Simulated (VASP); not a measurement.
# LaSbTe: crystal structure

LaSbTe, tetragonal, space group P4/nmm (No. 129), with a = 4.419 Å and c = 9.671 Å. Cell and atoms were relaxed with PBE in VASP.

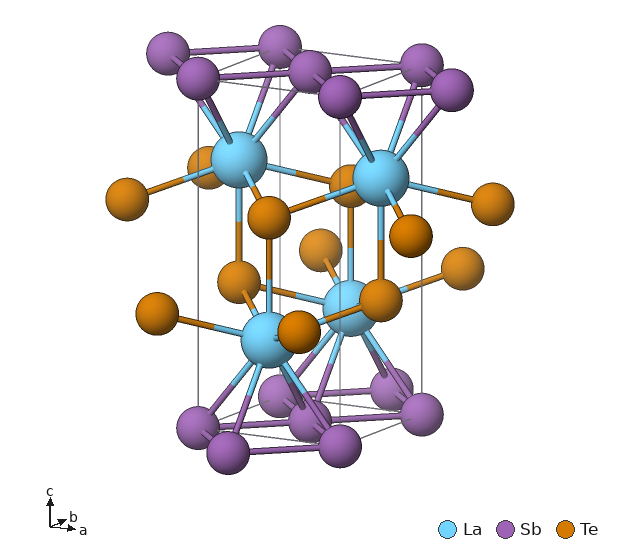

The frame is the conventional cell. Atoms beyond the cell are drawn where they complete the neighbours of those inside.

Each La has five Te and four Sb neighbours, four at 3.25 Å and five at 3.38–3.48 Å. Each Sb is bound to four La and four Sb. Each Te is bound to five La. Taken together, the bonds run through the whole crystal in three dimensions.

With 2 formula units in a cell of 188.9 Å³ the density is 6.83 g/cm³. The structure is taken as given: this run doesn't tell whether it is the form that the compound takes at room conditions.

The run (VASP, cell relaxation, PBE, LaSbTe, 6 atoms, k-mesh 6×6×4, cutoff 450 eV) took 1.7 min on 8 MPI ranks of Intel Xeon 6975P-C (Granite Rapids), shared host.
